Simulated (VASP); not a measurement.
# Au (Gold): structure and properties in VASP

How well does PBEsol reproduce what experiment finds for Au (Gold)? The cell is relaxed first, and properties follow on it. The steps: relaxing cell and atoms (PBEsol), density, ELF and potential (PBEsol), band structure (PBEsol), total and projected DOS (PBEsol), volume scan with PBEsol, fit for PBEsol, elastic constants (PBEsol), core levels (PBEsol), band structure (PBEsol + SOC) and self-consistent run (PBEsol), changed input. Left out of this account: 1 further run (phonons: it ended without a result to show). The start is a cell from a database of measured crystal structures.

Method: PBEsol; plane waves and PAW (Au), in the first sound run; inputs show where later runs differ, in VASP 6.6.1.

**What experiment says.**

For Au, fcc (bulk gold, literature value, 298 K), “Mechanisms for carbon adsorption on Au(110)-(2*1): A work function analysis” (2018, arxiv:1805.06931) quotes earlier work: lattice constant a (cubic lattice constant) 4.078 Å [Literature room-temperature value quoted in the computational methods part; includes …].

For Au, fcc (earlier literature value), “Exploring toroidal anvil profiles for larger sample volumes above 4 Mbar” (2024, pmc:11102561) quotes earlier work: bulk modulus (ambient isothermal K0) 167 GPa [Literature ultrasonic value used as fixed fit input; rounded, table lists 166.7 GPa].

Most raw output is cut from this account.

The database entry behind the starting cell differs from later determinations by our own check (about 0.15 % short), so it need not match the best structure at ambient conditions.

## Step 1: The starting structure

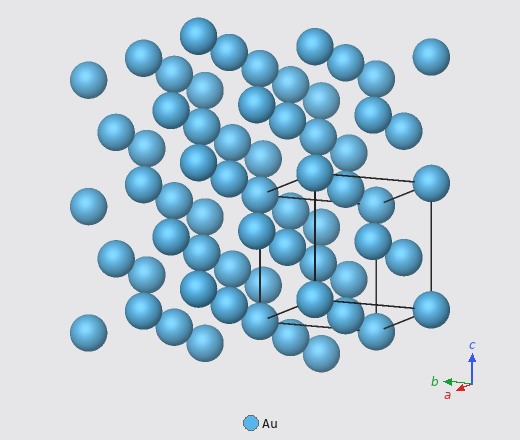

The cell as given, from a free direction (gold blue). 2×2×2 cells are drawn. This picture shows the conventional cell, with its axes. Some periodic images of atoms are drawn too.

Coordinates:

```xyz
1
Lattice="0.0000 2.0360 2.0360 2.0360 0.0000 2.0360 2.0360 2.0360 0.0000" Properties=species:S:1:pos:R:3 pbc="T T T"
Au    0.0000    0.0000    0.0000
```

## Step 2: Relaxing cell and atoms (PBEsol)

The start need not lie at this functional's minimum. ISIF = 3 frees volume, shape and positions, and EDIFFG sets the threshold on forces and stress at which the search stops. PBEsol restores the gradient expansion of exchange and is tuned for the cells of solids.

File INCAR:

```
SYSTEM = Au
PREC = Accurate
ENCUT = 400
EDIFF = 1E-06
NELM = 100
ISMEAR = 1
SIGMA = 0.2
LREAL = .FALSE.
ALGO = Normal
GGA = PS
NBANDS = 11
LASPH = .TRUE.
LORBIT = 11
LWAVE = .FALSE.
LCHARG = .FALSE.
KPAR = 2
IBRION = 2
NSW = 60
ISIF = 3
EDIFFG = -0.01
```

File POSCAR:

```
Au
1.0
    0.0000000000      2.0360000000      2.0360000000
    2.0360000000      0.0000000000      2.0360000000
    2.0360000000      2.0360000000      0.0000000000
Au
1
Direct
    0.0000000000      0.0000000000      0.0000000000
```

File KPOINTS:

```
Automatic mesh
0
Gamma
9 9 9
0 0 0
```

The projector-augmented-wave data sets are Au (PBE family, release 64).

Command:

```
mpirun -np 2 vasp_std
```

Run time: 3.8 s. Hardware: 2 MPI ranks of Intel Xeon 6975P-C (Granite Rapids), shared host; peak memory 0.24 GiB.

This run has no spin polarisation. Its electron count is odd, so without a moment it is a metal by construction. The k-mesh is coarse for a metal. The PAW data sets were made with PBE, which is usual practice but a small mismatch for other functionals. The run keeps the 48 symmetry operations of its start, so it cannot find a distortion of lower symmetry.

Relaxation path:

| step | energy less that of the first step (eV) | largest force (eV/Å) | pressure (GPa) | volume (Å³) |
| --- | --- | --- | --- | --- |
| 1 | 0.0000 | 0.0000 | 1.21 | 16.88 |
| 2 | 0.0010 | 0.0000 | -2.10 | 17.19 |
| 3 | -0.0004 | 0.0000 | -0.03 | 16.99 |

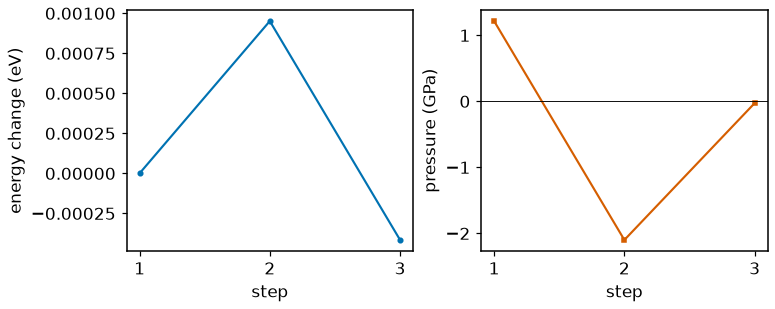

Energy and pressure along the relaxation.

| conventional cell, symmetrised | before | after | change |
| --- | --- | --- | --- |
| a (Å) | 4.072 | 4.081 | +0.2 % |
| b (Å) | 4.072 | 4.081 | +0.2 % |
| c (Å) | 4.072 | 4.081 | +0.2 % |
| volume (Å³/atom) | 16.88 | 16.99 | +0.7 % |

Final coordinates:

```xyz
1
Lattice="0.0000 2.0404 2.0404 2.0404 0.0000 2.0404 2.0404 2.0404 0.0000" Properties=species:S:1:pos:R:3 pbc="T T T"
Au    0.0000    0.0000    0.0000
```

This step gave:

- electrons: 11
- bands: 11
- irreducible k-points: 35
- symmetry operations: 48
- free energy (TOTEN): -3.948 eV
- energy at zero smearing: -3.949 eV
- Fermi energy: 9.230 eV
- pressure: -0.02839 GPa
- metallic: yes
- SCF cycles over all ionic steps: 22

It ends with forces that vanish by symmetry and a pressure of -0.03 GPa. The volume lies +0.7 % from that of the database's start.

## Step 3: Density, ELF and potential (PBEsol)

A single point on the relaxed cell gives a clean self-consistent state, with density, ELF and potential written out.

Changes to INCAR since step 2:

```diff
@@ -14,7 +14,5 @@
 LWAVE = .FALSE.
-LCHARG = .FALSE.
-KPAR = 2
-IBRION = 2
-NSW = 60
-ISIF = 3
-EDIFFG = -0.01
+LCHARG = .TRUE.
+ISIF = 2
+LELF = .TRUE.
+LVHAR = .TRUE.
```

File POSCAR:

```
Au
1.0
    0.0000000000      2.0404236080      2.0404236080
    2.0404236080      0.0000000000      2.0404236080
    2.0404236080      2.0404236080      0.0000000000
Au
1
Direct
    0.0000000000      0.0000000000      0.0000000000
```

KPOINTS is that of step 2.

Command:

```
mpirun -np 2 vasp_std
```

Run time: 2.2 s. Hardware: 2 MPI ranks; peak memory 0.21 GiB.

Numbers from this step:

- SCF cycles: 11
- bands: 12
- Fermi energy: 9.231 eV
- pressure: 0.01109 GPa

Valence electrons inside each PAW sphere by angular momentum. Sphere charges, by row:

| atom | s (e) | p (e) | d (e) | tot (e) |
| --- | --- | --- | --- | --- |
| Au1 | 0.537 | 0.359 | 8.753 | 9.649 |

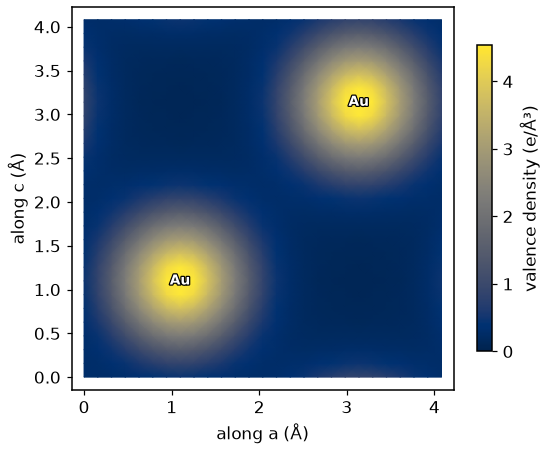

Valence density in the ac plane of the conventional cell at fractional y = 0.000, with atoms of Au within 0.2 Å of it. It is the smooth field of the valence electrons, not physical close to the nuclei. The map starts off the cell's origin, so that atoms lie inside it.

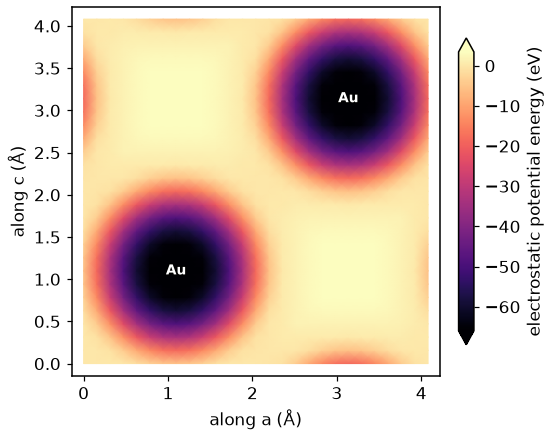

Electrostatic potential energy in the ac plane of the conventional cell at fractional y = 0.000, with atoms of Au within 0.2 Å of it. With pseudopotentials it is smooth inside the atoms' cores, unlike the true potential. The map starts off the cell's origin, so that atoms lie inside it.

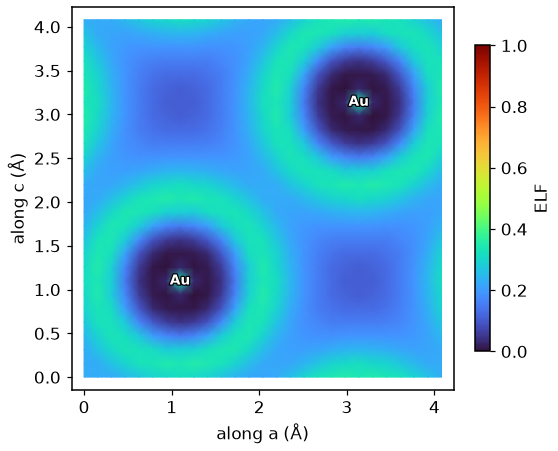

ELF in the ac plane of the conventional cell at fractional y = 0.000, with atoms of Au within 0.2 Å of it. It is the smooth field of the valence electrons, not physical close to the nuclei. The map starts off the cell's origin, so that atoms lie inside it.

In this run the pressure is 0.01 GPa, small enough to go on.

## Step 4: Band structure (PBEsol)

The mesh alone shows little of the dispersion and can miss band extrema, so KPOINTS_OPT adds a path through the symmetry points after the self-consistent cycle.

File INCAR:

```
SYSTEM = Au
PREC = Accurate
ENCUT = 400
EDIFF = 1E-06
NELM = 100
ISMEAR = 1
SIGMA = 0.2
LREAL = .FALSE.
ALGO = Normal
GGA = PS
NBANDS = 16
LASPH = .TRUE.
LORBIT = 11
LWAVE = .FALSE.
LCHARG = .FALSE.
KPAR = 2
```

POSCAR is that of step 3.

KPOINTS is that of step 3.

File KPOINTS_OPT:

```
Line mode
16
Line-mode
Reciprocal
  0.00000000   0.00000000   0.00000000 GAMMA
  0.50000000   0.00000000   0.50000000 X

  0.50000000   0.00000000   0.50000000 X
  0.50000000   0.25000000   0.75000000 W

  0.50000000   0.25000000   0.75000000 W
  0.37500000   0.37500000   0.75000000 K

  0.37500000   0.37500000   0.75000000 K
  0.00000000   0.00000000   0.00000000 GAMMA

  0.00000000   0.00000000   0.00000000 GAMMA
  0.50000000   0.50000000   0.50000000 L

  0.50000000   0.50000000   0.50000000 L
  0.62500000   0.25000000   0.62500000 U

  0.62500000   0.25000000   0.62500000 U
  0.50000000   0.25000000   0.75000000 W

  0.50000000   0.25000000   0.75000000 W
  0.50000000   0.50000000   0.50000000 L

  0.50000000   0.50000000   0.50000000 L
  0.37500000   0.37500000   0.75000000 K

  0.62500000   0.25000000   0.62500000 U
  0.50000000   0.00000000   0.50000000 X
```

Command:

```
mpirun -np 2 vasp_std
```

Wall time 5.8 s (2 MPI ranks); peak memory 0.24 GiB.

Spin-orbit coupling is off here; with elements this heavy it splits and shifts levels by tenths of an eV or more.

Numbers from this step:

* bands: 16
* pressure: 0.01194 GPa

Electronic bands along the path, in eV, zero at the Fermi level; # counts the bands kept:

| point | #2 | #3 | #4 | #5 | #6 | #7 | #8 |
| --- | --- | --- | --- | --- | --- | --- | --- |
| Γ | -4.59 | -4.59 | -4.59 | -3.05 | -3.05 | 14.60 | 18.61 |
| X | -6.67 | -1.88 | -1.52 | -1.52 | 1.05 | 5.87 | 10.06 |
| W | -5.07 | -5.07 | -3.21 | -1.51 | 4.80 | 6.37 | 6.37 |
| K | -5.76 | -3.74 | -2.77 | -1.97 | 3.92 | 4.74 | 7.52 |
| Γ | -4.59 | -4.59 | -4.59 | -3.05 | -3.05 | 14.60 | 18.61 |
| L | -4.63 | -4.63 | -1.84 | -1.84 | -0.94 | 3.17 | 14.03 |
| U | -5.76 | -3.74 | -2.77 | -1.97 | 3.92 | 4.74 | 7.52 |
| W | -5.07 | -5.07 | -3.21 | -1.51 | 4.80 | 6.37 | 6.37 |
| L | -4.63 | -4.63 | -1.84 | -1.84 | -0.94 | 3.17 | 14.03 |
| K | -5.76 | -3.74 | -2.77 | -1.97 | 3.92 | 4.74 | 7.52 |
| jump to U | -5.76 | -3.74 | -2.77 | -1.97 | 3.92 | 4.74 | 7.52 |
| X | -6.67 | -1.88 | -1.52 | -1.52 | 1.05 | 5.87 | 10.06 |

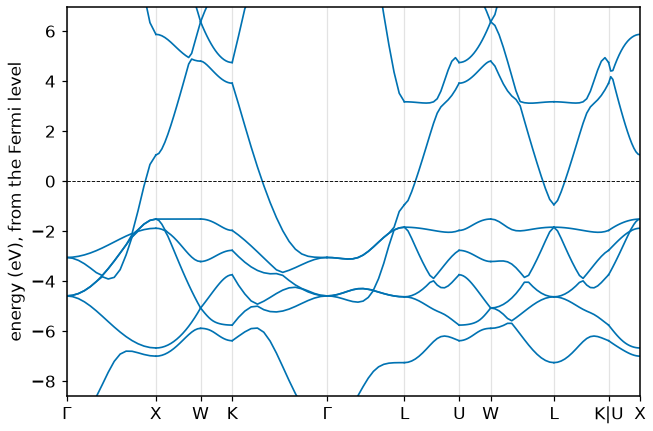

Electronic bands along the path.

There is no gap at this level.

## Step 5: Total and projected DOS (PBEsol)

A density of states needs more k-points than a total energy; ISMEAR = -5 takes tetrahedra, and LORBIT projects the states on the PAW spheres. The mesh is finer than in the run before.

Changes to INCAR since step 4:

```diff
@@ -5,3 +5,3 @@
 NELM = 100
-ISMEAR = 1
+ISMEAR = -5
 SIGMA = 0.2
@@ -16 +16,2 @@
 KPAR = 2
+NEDOS = 2001
```

POSCAR is that of step 4.

File KPOINTS:

```
Automatic mesh
0
Gamma
14 14 14
0 0 0
```

Command:

```
mpirun -np 2 vasp_std
```

Elapsed: 4.8 s, on 2 MPI ranks; peak memory 0.25 GiB.

With tetrahedra the forces and stress of a metal are not exact derivatives of the energy.

This step gave:

```yaml
irreducible_k_points: 104
free_energy_toten: -3.924 eV
fermi_energy: 9.375 eV
pressure: -0.02396 GPa
dos_at_the_fermi_level: 0.2837 states/eV/cell
```

The density of states has structure finer than the step of the table below, so its rows give means over 1 eV, whole bins alone (the curve runs from -12.0 to 7.91 eV). Peaks (eV: height): total -6.6: 1.89, -4.5: 3.77, -3.4: 2.18, -2.1: 3.10; Au d -6.5: 1.32, -4.5: 3.22, -3.4: 1.94, -2.1: 2.97; Au p -5.5: 0.0823, -4.5: 0.135, -3.9: 0.0798, 5.6: 0.124; Au s -6.9: 0.217, -4.5: 0.0645, 3.3: 0.149, 5.5: 0.117.

States under -12.0 eV and over 7.9 eV are left out. Table of density of states by energy, zero at the Fermi level; means over each step; values in states/eV/cell:

| energy (eV) | total | Au d | Au p | Au s |
| --- | --- | --- | --- | --- |
| -11 | 0 | 0 | 0 | 0 |
| -10 | 0.0160 | 6.0e-6 | 2.3e-4 | 0.00933 |
| -9 | 0.0893 | 0.00199 | 0.00360 | 0.0486 |
| -8 | 0.190 | 0.0238 | 0.0117 | 0.0853 |
| -7 | 1.07 | 0.608 | 0.0349 | 0.183 |
| -6 | 1.55 | 1.18 | 0.0508 | 0.0605 |
| -5 | 2.14 | 1.75 | 0.0762 | 0.0315 |
| -4 | 2.02 | 1.71 | 0.0726 | 0.0284 |
| -3 | 1.79 | 1.62 | 0.0369 | 0.0169 |
| -2 | 1.71 | 1.60 | 0.0216 | 0.0186 |
| -1 | 0.287 | 0.183 | 0.0328 | 0.0303 |
| 0 | 0.288 | 0.142 | 0.0487 | 0.0410 |
| 1 | 0.287 | 0.112 | 0.0602 | 0.0494 |
| 2 | 0.270 | 0.0860 | 0.0556 | 0.0641 |
| 3 | 0.299 | 0.0797 | 0.0486 | 0.101 |
| 4 | 0.268 | 0.0652 | 0.0523 | 0.0830 |
| 5 | 0.357 | 0.0682 | 0.0954 | 0.0915 |
| 6 | 0.345 | 0.0588 | 0.0924 | 0.0942 |
| 7 | 0.278 | 0.0434 | 0.0817 | 0.0674 |

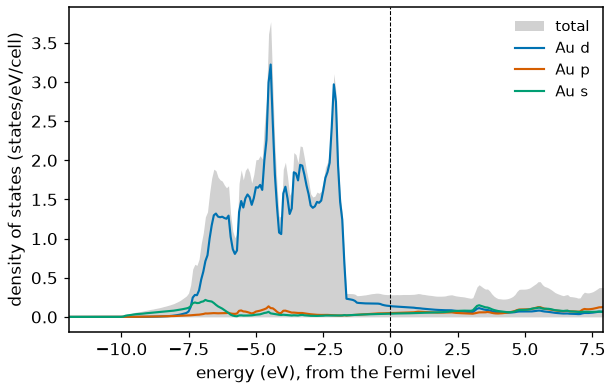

Density of states, plotted against energy.

The finer mesh and the other smearing move the Fermi level by +0.14 eV from the 9×9×9 run, one measure of the sampling error in the zero of the bands above. Of the states within 0.3 eV of the Fermi level, the largest shares in the PAW spheres are Au d 49 %, Au p 17 % and Au s 15 %. The rest lies in smaller channels or between the spheres.

## Step 6: Volume scan with PBEsol, volume scale 0.94

An equation of state needs energies on both sides of the minimum, all on one mesh and cutoff.

File INCAR:

```
SYSTEM = Au
PREC = Accurate
ENCUT = 400
EDIFF = 1E-06
NELM = 100
ISMEAR = 1
SIGMA = 0.2
LREAL = .FALSE.
ALGO = Normal
GGA = PS
NBANDS = 11
LASPH = .TRUE.
LORBIT = 11
LWAVE = .FALSE.
LCHARG = .FALSE.
KPAR = 2
ISIF = 2
```

File POSCAR:

```
Au
1.0
    0.0000000000      1.9987706223      1.9987706223
    1.9987706223      0.0000000000      1.9987706223
    1.9987706223      1.9987706223      0.0000000000
Au
1
Direct
    0.0000000000      0.0000000000      0.0000000000
```

File KPOINTS:

```
Automatic mesh
0
Gamma
9 9 9
0 0 0
```

Command:

```
mpirun -np 2 vasp_std
```

The job ended after 1.8 s (2 MPI ranks; peak memory 0.22 GiB; 2.6 s of CPU time).

The scan keeps the cell's shape and the fractional positions fixed.

Numbers from this step:

```
bands                   : 11
irreducible k-points    : 35
free energy (TOTEN)     : -3.909 eV
energy at zero smearing : -3.909 eV
Fermi energy            : 10.16 eV
pressure                : 13.05 GPa
```

The pressure here is 13.05 GPa.

## Step 7: Volume scan with PBEsol, volume scale 0.96

INCAR is that of step 6.

File POSCAR:

```
Au
1.0
    0.0000000000      2.0128469355      2.0128469355
    2.0128469355      0.0000000000      2.0128469355
    2.0128469355      2.0128469355      0.0000000000
Au
1
Direct
    0.0000000000      0.0000000000      0.0000000000
```

KPOINTS is that of step 6.

Command:

```
mpirun -np 2 vasp_std
```

Run time: 2 s. Hardware: 2 MPI ranks; peak memory 0.23 GiB.

This step gave:

* free energy (TOTEN): -3.931 eV
* energy at zero smearing: -3.932 eV
* Fermi energy: 9.808 eV
* pressure: 8.140 GPa

The pressure falls from 13.05 to 8.14 GPa.

The run ends at a pressure of 8.14 GPa.

## Step 8: Volume scan with PBEsol, volume scale 0.98

INCAR is that of step 7.

File POSCAR:

```
Au
1.0
    0.0000000000      2.0267290772      2.0267290772
    2.0267290772      0.0000000000      2.0267290772
    2.0267290772      2.0267290772      0.0000000000
Au
1
Direct
    0.0000000000      0.0000000000      0.0000000000
```

KPOINTS is that of step 7.

Command:

```
mpirun -np 2 vasp_std
```

Run time: 2 s. Hardware: 2 MPI ranks; peak memory 0.23 GiB; 3 s of CPU time.

The pressure falls from 8.14 to 3.82 GPa.

The run ends at a pressure of 3.82 GPa.

## Step 9: Volume scan with PBEsol, volume scale 1

INCAR is that of step 8.

File POSCAR:

```
Au
1.0
    0.0000000000      2.0404236080      2.0404236080
    2.0404236080      0.0000000000      2.0404236080
    2.0404236080      2.0404236080      0.0000000000
Au
1
Direct
    0.0000000000      0.0000000000      0.0000000000
```

KPOINTS is that of step 8.

Command:

```
mpirun -np 2 vasp_std
```

It took 2 s on 2 MPI ranks; peak memory 0.23 GiB; 3 s of CPU time.

The pressure falls from 3.82 to 0.01 GPa.

The run ends at a pressure of 0.01 GPa.

## Step 10: Volume scan with PBEsol, volume scale 1.02

INCAR is that of step 9.

File POSCAR:

```
Au
1.0
    0.0000000000      2.0539367409      2.0539367409
    2.0539367409      0.0000000000      2.0539367409
    2.0539367409      2.0539367409      0.0000000000
Au
1
Direct
    0.0000000000      0.0000000000      0.0000000000
```

KPOINTS is that of step 9.

Command:

```
mpirun -np 2 vasp_std
```

Elapsed: 2 s, on 2 MPI ranks; peak memory 0.23 GiB; 3 s of CPU time.

The pressure falls from 0.01 to -3.34 GPa.

The run ends at a pressure of -3.34 GPa.

## Step 11: Volume scan with PBEsol, volume scale 1.04

INCAR is that of step 10.

File POSCAR:

```
Au
1.0
    0.0000000000      2.0672743662      2.0672743662
    2.0672743662      0.0000000000      2.0672743662
    2.0672743662      2.0672743662      0.0000000000
Au
1
Direct
    0.0000000000      0.0000000000      0.0000000000
```

KPOINTS is that of step 10.

Command:

```
mpirun -np 2 vasp_std
```

Elapsed: 2 s, on 2 MPI ranks; peak memory 0.23 GiB; 3 s of CPU time.

The pressure falls from -3.34 to -6.23 GPa.

The run ends at a pressure of -6.23 GPa.

## Step 12: Volume scan with PBEsol, volume scale 1.06

A prediction first. A parabola through the 6 pressures of evenly scaled cells so far, P = 0.00 -178.9 t +514 t² GPa with t = ln(V/V₁) and V₁ the volume at scale 1, gives -8.68 GPa at t = +0.0583.

INCAR is that of step 11.

File POSCAR:

```
Au
1.0
    0.0000000000      2.0804420739      2.0804420739
    2.0804420739      0.0000000000      2.0804420739
    2.0804420739      2.0804420739      0.0000000000
Au
1
Direct
    0.0000000000      0.0000000000      0.0000000000
```

KPOINTS is that of step 11.

Command:

```
mpirun -np 2 vasp_std
```

The job ended after 2 s (2 MPI ranks; peak memory 0.23 GiB; 3 s of CPU time).

The pressure falls from -6.23 to -8.77 GPa. The parabola predicted -8.68 GPa, +0.09 GPa off.

## Step 13: Side by side

Times are for 2 MPI ranks of Intel Xeon 6975P-C (Granite Rapids), shared host. Results by setting:

| no. | volume scale | energy above the lowest point (meV/atom) | pressure (GPa) | time | memory (GiB) |
| --- | --- | --- | --- | --- | --- |
| 1 | 0.94 | 39.72 | 13.05 | 1.8 s | 0.22 |
| 2 | 0.96 | 16.99 | 8.140 | 2 s | 0.23 |
| 3 | 0.98 | 4.05 | 3.824 | 2 s | 0.23 |
| 4 | 1 | 0 | 0.01073 | 2 s | 0.23 |
| 5 | 1.02 | 3.7 | -3.339 | 2 s | 0.23 |
| 6 | 1.04 | 13.75 | -6.235 | 2 s | 0.23 |
| 7 | 1.06 | 29.43 | -8.768 | 2 s | 0.23 |

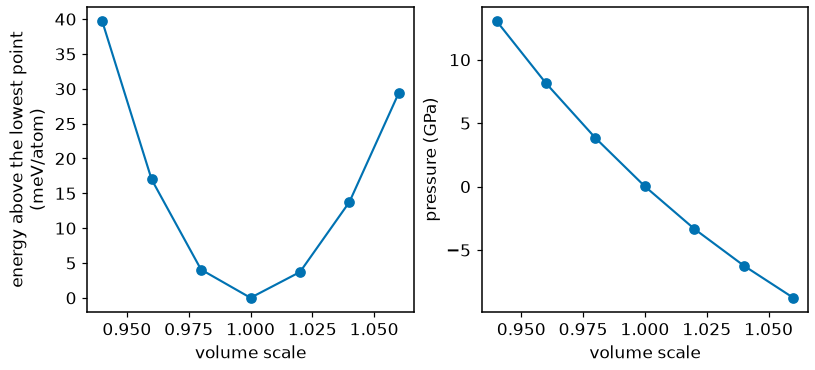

The series as plots.

## Step 14: Fit for PBEsol

This step: Birch-Murnaghan fit, PBEsol; plane waves and PAW (VASP 6.6.1).

No new run; the numbers come from the runs before.

Numbers from this step:

| Property | Result |
| --- | --- |
| pressure derivative of the bulk modulus | 6.291 |
| r.m.s. error of the fit | 6.40e-5 eV/atom |
| minimum inside the sampled range | yes |
| bulk modulus | 178.1 GPa |
| equilibrium volume of the fit | 16.99 Å³/atom |

Table of energy above the fitted minimum by volume:

| volume (Å³/atom) | energy above the fitted minimum (eV/atom) |
| --- | --- |
| 15.970 | 0.0396 |
| 16.310 | 0.0169 |
| 16.650 | 0.00397 |
| 16.990 | -8.5e-5 |
| 17.330 | 0.00362 |
| 17.669 | 0.0137 |
| 18.009 | 0.0293 |

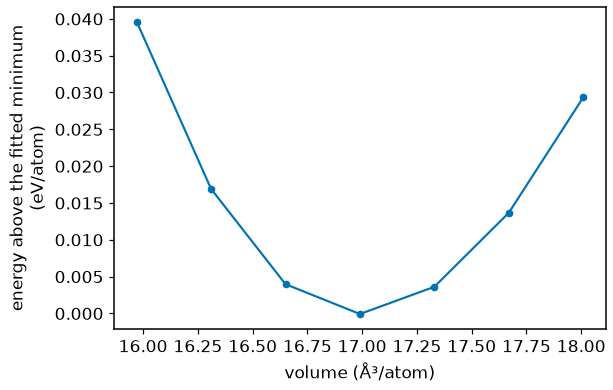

Energy above the fitted minimum against volume.

The fitted volume lies +0.01 % from the relaxed one.

(Continued in part 2 of 2.)

[Lines on the potential files, build, host, timing and source positions are cut from VASP's logs without a mark.]

[Logs are printed without paths, hosts, clocks, repeated set-up lines and the standing remarks that a program may print on its own settings, such as how far it seeks lower states.]

[Hosts, paths, dates, database ids (printed as entryN), source tags and the programs' standing remarks are cut or masked in the printed files.]

[A measured line is paired with the nearest computed mode of its activity, which favours agreement.]

[In band tables of VASP the shares of atoms and orbitals are scaled to a sum of 1 inside the atoms' spheres.]
